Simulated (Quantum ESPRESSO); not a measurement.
# Which phonons couple to the electrons of Ag

Silver (Ag) in the cubic space group Fm3̄m; a = 4.002 Å. Computed with LDA in Quantum ESPRESSO: phonons by linear response on 4 × 4 × 4 wavevectors, at the computed lattice constants.

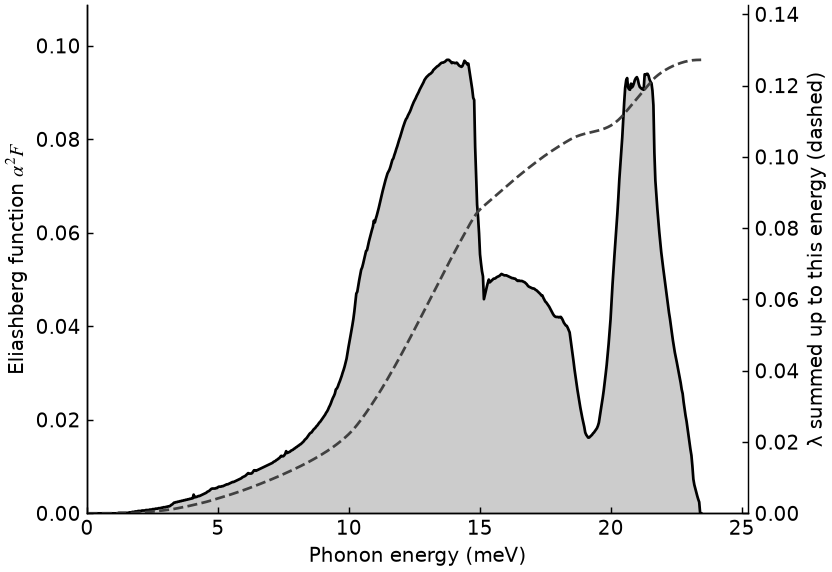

α²F counts the phonons at each energy, weighted by how strongly they scatter electrons at the Fermi level; λ is twice the integral of α²F(ω)/ω. The dashed line ends at λ = 0.13. Phonons under 13.3 meV supply half of it. The logarithmic mean of the phonon energies, weighted by the coupling, is 12.7 meV.

Measured cost of this study's runs, whether or not they are used above (LDA, Ag, 1 atom, k-mesh 16×16×16, cutoff 86 Ry, q-mesh 4×4×4), on shared hosts:

| program | run | hardware | wall time |
| --- | --- | --- | --- |
| Quantum ESPRESSO's ph.x | phonons by linear response | 4 MPI ranks of Arm Neoverse V1 | 52 min |
| Quantum ESPRESSO's matdyn.x | phonon density of states, Eliashberg function | 1 thread of Arm Neoverse V1 | 27 s |

Each time is that of one step. Some steps read the files of earlier runs, which need not all be listed here.

[This study's Quantum ESPRESSO runs used version 7.5.]
